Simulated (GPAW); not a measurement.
# PbS (R3m): changed settings of a GW run in GPAW

Aim: change inputs of a GW run on PbS (R3m) and see what moves.

Program: GPAW 26.7.0. Level of theory: LDA and many-body steps on it, plane waves. Results are calculated unless marked as measured.

## Step 1: Starting point

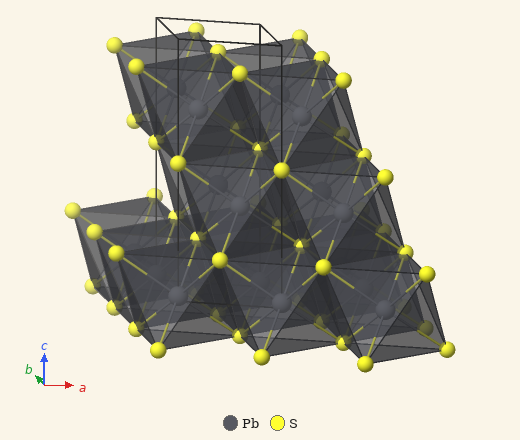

The starting structure, seen slightly off an axis (lead dark grey, sulfur yellow). 2×2×1 cells are drawn. This picture shows the conventional cell, with its axes. Some periodic images of atoms are drawn too.

As a file:

```cif
data_structure
_symmetry_space_group_name_H-M 'R3m:H'
_symmetry_Int_Tables_number 160
_cell_length_a 4.2253
_cell_length_b 4.2253
_cell_length_c 10.3557
_cell_angle_alpha 90.000
_cell_angle_beta 90.000
_cell_angle_gamma 120.000
_cell_volume 160.12
loop_
_atom_site_label
_atom_site_type_symbol
_atom_site_symmetry_multiplicity
_atom_site_Wyckoff_symbol
_atom_site_fract_x
_atom_site_fract_y
_atom_site_fract_z
_atom_site_occupancy
Pb1 Pb 3 a 0.00000 0.00000 0.01943 1
S1 S 3 a 0.33333 0.66667 0.19163 1
```

The cell and positions are those that the Materials Project relaxed with its own functionals (PBE, PBE+U or r2SCAN), kept fixed. This is not the form that PbS usually takes at ambient conditions. Spin-orbit coupling is left out unless a step names it.

## Step 2: Base

This step: GPAW 26.7.0; G0W0 on LDA, plane waves, PAW.

Now the one-shot GW correction: screening in the RPA, then the self-energy of the levels asked for.

File run.py:

```python
import json
import numpy as np
from gpaw.mpi import world
from gpaw.response.g0w0 import G0W0

gw = G0W0('full.gpw',
    filename='gw',
    kpts=[0, 6],
    bands=(8, 12),
    ecut=39,
    nbands=29,
    integrate_gamma='WS',
    ppa=True)
gw.calculate()
res = {mode: {k: v for k, v in r.items() if k != 'sigma_eskwn'}
       for mode, r in gw.all_results.items()}

if world.rank == 0:
    with open('result.json', 'w') as f:
        json.dump(res, f, default=lambda x: x.tolist())
```

Command:

```
mpirun -n 4 gpaw python run.py
```

Numbers of over 12 decimals in the logs are rounded to 6 here.

The log of the run:

```text
Using integrator: PointIntegrator
FrequencyGridDescriptor(from 0.000+0.000j to 0.000+27.211j eV, 2 points)
Nonperiodic BCs:  [False False False]
Using integrator: PointIntegrator
FrequencyGridDescriptor(from 0.000+0.000j to 0.000+27.211j eV, 2 points)
Nonperiodic BCs:  [False False False]
  ___  _ _ _
 |   || | | |
 | | || | | |
 |__ ||_____|
 |___|

BZ k-points: Symmetries present (total): 6

  [... matrices ...]
64 k-points: 4 x 4 x 4 Monkhorst-Pack grid + [1/8,1/8,1/8]
13 k-points in the irreducible part of the Brillouin zone
       k-points in crystal coordinates                weights
   0:     0.00000000    0.00000000    0.00000000          1/64
   1:     0.25000000    0.00000000   -0.25000000          6/64
   2:     0.25000000    0.00000000    0.00000000          6/64
   3:     0.25000000    0.25000000   -0.25000000          6/64
   4:     0.25000000    0.25000000    0.00000000          6/64
   5:     0.25000000    0.25000000    0.25000000          2/64
   6:     0.50000000    0.00000000    0.00000000          3/64
   7:     0.50000000    0.25000000   -0.25000000          6/64
   8:     0.50000000    0.25000000    0.00000000         12/64
   9:     0.50000000    0.25000000    0.25000000          6/64
          ...
  12:     0.50000000    0.50000000    0.50000000          1/64

Distributing spins, k-points and bands (1 x 2 x 4) over 4 processes
Number of blocks: 1

Quasi particle states:
k-points (IBZ indices): [0, 6]
Band range: (8, 12)
  [... matrices ...]
Computational parameters:
Plane wave cut-off: 39 eV
Number of bands: 29
Coulomb cutoff: None
Broadening: 0.1 eV

fxc modes: GW
Kernel: RPA
Using Godby-Needs plasmon-pole approximation:
  Fitting energy: i*E0, E0 = 1.000 Hartree
Summing all q:

Calculating screened Coulomb potential
No Coulomb truncation
FrequencyGridDescriptor(from 0.000+0.000j to 0.000+27.211j eV, 2 points)
Removing empty qpoint cache files...

Calculating chi0 body with:
    Ground state adapter containing:
    Number of spins: 1
    Number of kpoints: 64
    Number of irreducible kpoints: 13
    Number of completely occupied states: 10
    Number of partially occupied states: 10
    Occupied states memory: 1.413116 M / cpu

    Linear response parametrization:
    q_c: [0.0, 0.0, 0.0]
    Number of frequency points: 2
    Planewave cutoff: 39.0
    Number of bands: 29
    Number of planewaves: 27
    Broadening (eta): 1e-06
    comm.size: 4
    kncomm.size: 4
    blockcomm.size: 1

    Memory estimate of potentially large arrays:
        chi0_wGG: 0.022247 M / cpu
Integrating chi0 body.

Symmetries of q_c:
    Direct symmetries (Uq -> q): 6
    Indirect symmetries (TUq -> q): 6
In total 12 allowed symmetries.

  [... matrices ...]
13 groups of equivalent kpoints. 79.6875% reduction.

Integral kind: response function
Integrating chi0 head and wings.

Symmetries of q_c:
    Direct symmetries (Uq -> q): 6
    Indirect symmetries (TUq -> q): 6
In total 12 allowed symmetries.

  [... matrices ...]
13 groups of equivalent kpoints. 79.6875% reduction.

Integral kind: response function wings

Calculating chi0 body with:
    Ground state adapter containing:
    Number of spins: 1
    Number of kpoints: 64
    Number of irreducible kpoints: 13
    Number of completely occupied states: 10
    Number of partially occupied states: 10
    Occupied states memory: 1.413116 M / cpu

[... the further q-points ...]

Results:
f:      Occupation numbers
eps:     KS-eigenvalues [eV]
vxc:     KS vxc [eV]
exx:     Exact exchange [eV]
sigma:   Self-energies [eV]
dsigma:  Self-energy derivatives
Z:       Renormalization factors
qp:      QP-energies [eV]

k-point 0 (0): (0.000, 0.000, 0.000)                GW
band       f     eps     vxc     exx   sigma  dsigma       Z      qp
                                                                   GW
   8   1.000   3.565 -14.608 -17.271   3.173  -0.324   0.755   3.949
   9   1.000   3.569 -14.601 -17.259   3.170  -0.324   0.755   3.956
  10   0.000  10.556 -14.145  -8.660  -3.741  -0.279   0.782  11.920
  11   0.000  10.581 -14.181  -8.678  -3.753  -0.283   0.780  11.946

k-point 1 (6): (0.500, 0.000, 0.000)                GW
band       f     eps     vxc     exx   sigma  dsigma       Z      qp
                                                                   GW
   8   1.000   3.953 -15.222 -17.704   2.962  -0.318   0.759   4.318
   9   1.000   5.594 -16.451 -17.206   1.814  -0.277   0.783   6.424
  10   0.000   5.881 -11.787  -8.198  -2.662  -0.242   0.805   6.627
  11   0.000   7.481 -12.421  -8.333  -2.777  -0.240   0.807   8.538
```

The job ended after 12 s (4 MPI ranks of Arm Neoverse V1, shared host; peak memory 1.3 GiB).

This step gave:

- G0W0 gap on the points computed: 0.2034 eV
- least direct G0W0 gap on the computed points: 0.2034 eV
- Z at the valence top: 0.7832
- Z at the conduction bottom: 0.8049
- starting gap on the mesh: 0.2868 eV
- k of the valence top: 0.5, 0, 0
- k of the conduction bottom: 0.5, 0, 0

The gap on the mesh goes from 0.29 eV to 0.20 eV, a correction of −0.08 eV.

## Step 3: Treatment of q = 0

Changes to run.py since step 2:

```diff
@@ -9,5 +9,5 @@
     bands=(8, 12),
-    ecut=39,
-    nbands=29,
-    integrate_gamma='WS',
+    ecut=52,
+    nbands=45,
+    integrate_gamma='1BZ',
     ppa=True)
```

Command:

```
mpirun -n 4 gpaw python run.py
```

The log of the run:

```text
Using integrator: PointIntegrator
FrequencyGridDescriptor(from 0.000+0.000j to 0.000+27.211j eV, 2 points)
Nonperiodic BCs:  [False False False]
Using integrator: PointIntegrator
FrequencyGridDescriptor(from 0.000+0.000j to 0.000+27.211j eV, 2 points)
Nonperiodic BCs:  [False False False]
  ___  _ _ _
 |   || | | |
 | | || | | |
 |__ ||_____|
 |___|

BZ k-points: Symmetries present (total): 6

  [... matrices ...]
64 k-points: 4 x 4 x 4 Monkhorst-Pack grid + [1/8,1/8,1/8]
13 k-points in the irreducible part of the Brillouin zone
       k-points in crystal coordinates                weights
   0:     0.00000000    0.00000000    0.00000000          1/64
   1:     0.25000000    0.00000000   -0.25000000          6/64
   2:     0.25000000    0.00000000    0.00000000          6/64
[...]
9:     0.50000000    0.25000000    0.25000000          6/64
          ...
  12:     0.50000000    0.50000000    0.50000000          1/64

Distributing spins, k-points and bands (1 x 2 x 4) over 4 processes
Number of blocks: 1

Quasi particle states:
k-points (IBZ indices): [0, 6]
Band range: (8, 12)
  [... matrices ...]
Computational parameters:
Plane wave cut-off: 52 eV
Number of bands: 45
Coulomb cutoff: None
Broadening: 0.1 eV

fxc modes: GW
Kernel: RPA
Using Godby-Needs plasmon-pole approximation:
  Fitting energy: i*E0, E0 = 1.000 Hartree
Summing all q:

Calculating screened Coulomb potential
No Coulomb truncation
FrequencyGridDescriptor(from 0.000+0.000j to 0.000+27.211j eV, 2 points)
Removing empty qpoint cache files...

Calculating chi0 body with:
    Ground state adapter containing:
    Number of spins: 1
    Number of kpoints: 64
    Number of irreducible kpoints: 13
    Number of completely occupied states: 10
    Number of partially occupied states: 10
[...]
q_c: [0.0, 0.0, 0.0]
    Number of frequency points: 2
    Planewave cutoff: 52.0
    Number of bands: 45
    Number of planewaves: 59
    Broadening (eta): 1e-06
    comm.size: 4
    kncomm.size: 4
    blockcomm.size: 1

    Memory estimate of potentially large arrays:
        chi0_wGG: 0.106232 M / cpu
Integrating chi0 body.

Symmetries of q_c:
    Direct symmetries (Uq -> q): 6
    Indirect symmetries (TUq -> q): 6
In total 12 allowed symmetries.

  [... matrices ...]
13 groups of equivalent kpoints. 79.6875% reduction.

Integral kind: response function
Integrating chi0 head and wings.

Symmetries of q_c:
    Direct symmetries (Uq -> q): 6
    Indirect symmetries (TUq -> q): 6
In total 12 allowed symmetries.

  [... matrices ...]
13 groups of equivalent kpoints. 79.6875% reduction.

Integral kind: response function wings

Calculating chi0 body with:
    Ground state adapter containing:
    Number of spins: 1
    Number of kpoints: 64
    Number of irreducible kpoints: 13
    Number of completely occupied states: 10
    Number of partially occupied states: 10
    Occupied states memory: 1.413116 M / cpu

[... the further q-points ...]

Results:
f:      Occupation numbers
eps:     KS-eigenvalues [eV]
vxc:     KS vxc [eV]
exx:     Exact exchange [eV]
sigma:   Self-energies [eV]
dsigma:  Self-energy derivatives
Z:       Renormalization factors
qp:      QP-energies [eV]

k-point 0 (0): (0.000, 0.000, 0.000)                GW
band       f     eps     vxc     exx   sigma  dsigma       Z      qp
                                                                   GW
   8   1.000   3.565 -14.608 -17.271   2.840  -0.319   0.758   3.699
   9   1.000   3.569 -14.601 -17.259   2.836  -0.320   0.758   3.704
  10   0.000  10.556 -14.145  -8.660  -4.122  -0.274   0.785  11.626
[...]
k-point 1 (6): (0.500, 0.000, 0.000)                GW
band       f     eps     vxc     exx   sigma  dsigma       Z      qp
                                                                   GW
[...]
10   0.000   5.881 -11.787  -8.198  -2.935  -0.244   0.804   6.407
  11   0.000   7.481 -12.421  -8.333  -3.132  -0.243   0.805   8.250
```

Run time: 4.7 min. Hardware: 4 MPI ranks; peak memory 1.3 GiB; 19 min of CPU time.

Numbers from this step:

| Property | Result |
| --- | --- |
| G0W0 gap on the points computed | 0.2481 eV |
| least direct G0W0 gap on the computed points | 0.2481 eV |
| Z at the valence top | 0.7822 |
| Z at the conduction bottom | 0.8036 |
| starting gap on the mesh | 0.2868 eV |
| k of the valence top | 0.5, 0, 0 |
| k of the conduction bottom | 0.5, 0, 0 |

Against G0W0 in GPAW (4×4×4 mesh, 29 bands, screening to 39 eV, Godby-Needs plasmon pole), the gap moves by +0.045 eV.

## Step 4: More bands than the file holds

Changes to run.py since step 3:

```diff
@@ -10,4 +10,4 @@
     ecut=52,
-    nbands=45,
-    integrate_gamma='1BZ',
+    nbands=567,
+    integrate_gamma='WS',
     ppa=True)
```

Command:

```
mpirun -n 4 gpaw python run.py
```

The log of the run:

```text
Using integrator: PointIntegrator
FrequencyGridDescriptor(from 0.000+0.000j to 0.000+27.211j eV, 2 points)
Nonperiodic BCs:  [False False False]
Using integrator: PointIntegrator
FrequencyGridDescriptor(from 0.000+0.000j to 0.000+27.211j eV, 2 points)
Nonperiodic BCs:  [False False False]
  ___  _ _ _
 |   || | | |
 | | || | | |
 |__ ||_____|
 |___|

BZ k-points: Symmetries present (total): 6

  [... matrices ...]
64 k-points: 4 x 4 x 4 Monkhorst-Pack grid + [1/8,1/8,1/8]
13 k-points in the irreducible part of the Brillouin zone
       k-points in crystal coordinates                weights
   0:     0.00000000    0.00000000    0.00000000          1/64
   1:     0.25000000    0.00000000   -0.25000000          6/64
   2:     0.25000000    0.00000000    0.00000000          6/64
[...]
9:     0.50000000    0.25000000    0.25000000          6/64
          ...
  12:     0.50000000    0.50000000    0.50000000          1/64

Distributing spins, k-points and bands (1 x 2 x 4) over 4 processes
Number of blocks: 1

Quasi particle states:
k-points (IBZ indices): [0, 6]
Band range: (8, 12)
  [... matrices ...]
Computational parameters:
Plane wave cut-off: 52 eV
Number of bands: 567
Coulomb cutoff: None
Broadening: 0.1 eV

fxc modes: GW
Kernel: RPA
Using Godby-Needs plasmon-pole approximation:
  Fitting energy: i*E0, E0 = 1.000 Hartree
Summing all q:

Calculating screened Coulomb potential
No Coulomb truncation
FrequencyGridDescriptor(from 0.000+0.000j to 0.000+27.211j eV, 2 points)
Removing empty qpoint cache files...

Calculating chi0 body with:
    Ground state adapter containing:
    Number of spins: 1
    Number of kpoints: 64
    Number of irreducible kpoints: 13
    Number of completely occupied states: 10
    Number of partially occupied states: 10
    Occupied states memory: 1.413116 M / cpu

    Linear response parametrization:
    q_c: [0.0, 0.0, 0.0]
    Number of frequency points: 2
    Planewave cutoff: 52.0
    Number of bands: 567
    Number of planewaves: 59
    Broadening (eta): 1e-06
    comm.size: 4
    kncomm.size: 4
    blockcomm.size: 1

    Memory estimate of potentially large arrays:
        chi0_wGG: 0.106232 M / cpu
Integrating chi0 body.

Symmetries of q_c:
    Direct symmetries (Uq -> q): 6
    Indirect symmetries (TUq -> q): 6
In total 12 allowed symmetries.

  [... matrices ...]
13 groups of equivalent kpoints. 79.6875% reduction.

Integral kind: response function

--- the script ended with ---
AssertionError: Increase GS-nbands or decrease chi0-nbands!
```

The job ended after 13 s (4 MPI ranks; peak memory 1 GiB).

The run stopped with an error after 13 s.

The program's words: AssertionError: Increase GS-nbands or decrease chi0-nbands!

The fault put into this input: more bands than the file holds.

## Step 5: Side by side

Times are wall times on 4 MPI ranks of Arm Neoverse V1, shared host, good to a factor of about two.

```csv
run,mesh,bands,screening cutoff (eV),DFT gap (eV),gap on the mesh (eV),direct (eV),time
base,4×4×4,29,39,0.287,0.203,0.203,12 s
treatment of q = 0,4×4×4,45,52,0.287,0.248,0.248,4.7 min
```

## Step 6: Summary of results

```
base               : 0.203 eV
treatment of q = 0 : 0.248 eV
known limits       : not at the basis limit; model gap, bands may invert with spin-orbit coupling; no spin-orbit coupling; coarse k mesh
```

What this shows: Treatment of q = 0: +0.045 eV against base (keys changed: ecut_chi, nbands and integrate_gamma; the shift is their joint effect). Bands and cutoff are finite, so the gap is not at the basis limit. The miss can reach some tenths of an eV and take either sign; the mesh is an error of its own. These stock PAW sets were not made for GW. In the G0W0 runs levels were corrected at 2 k points alone, so a gap called «on the mesh» is the least over those, and an edge elsewhere would be missed. The 4×4×4 mesh is coarse for this cell, which bears on the long-range parts of exchange and screening. Where an edge is built on 6p states of lead, bismuth or thallium, scalar-relativistic gaps usually stand too wide, by a few tenths to over one eV. With atoms this heavy and so narrow a gap, spin-orbit coupling can invert the bands. These scalar-relativistic gaps are then model values, not to be set against experiment, and a spin-orbit change taken from DFT can't simply be added.

[Paths, hosts, dates, memory and timing lines, banners, echoed tables and standing remarks are left out of the program output.]

[Logs are printed without paths, hosts, clocks, repeated set-up lines and the standing remarks that a program may print on its own settings, such as how far it seeks lower states.]

[Runs of the session that timed out or met a known fault of the program may be left out.]

[Hosts, paths, dates, database ids (printed as entryN), source tags and the programs' standing remarks are cut or masked in the printed files.]
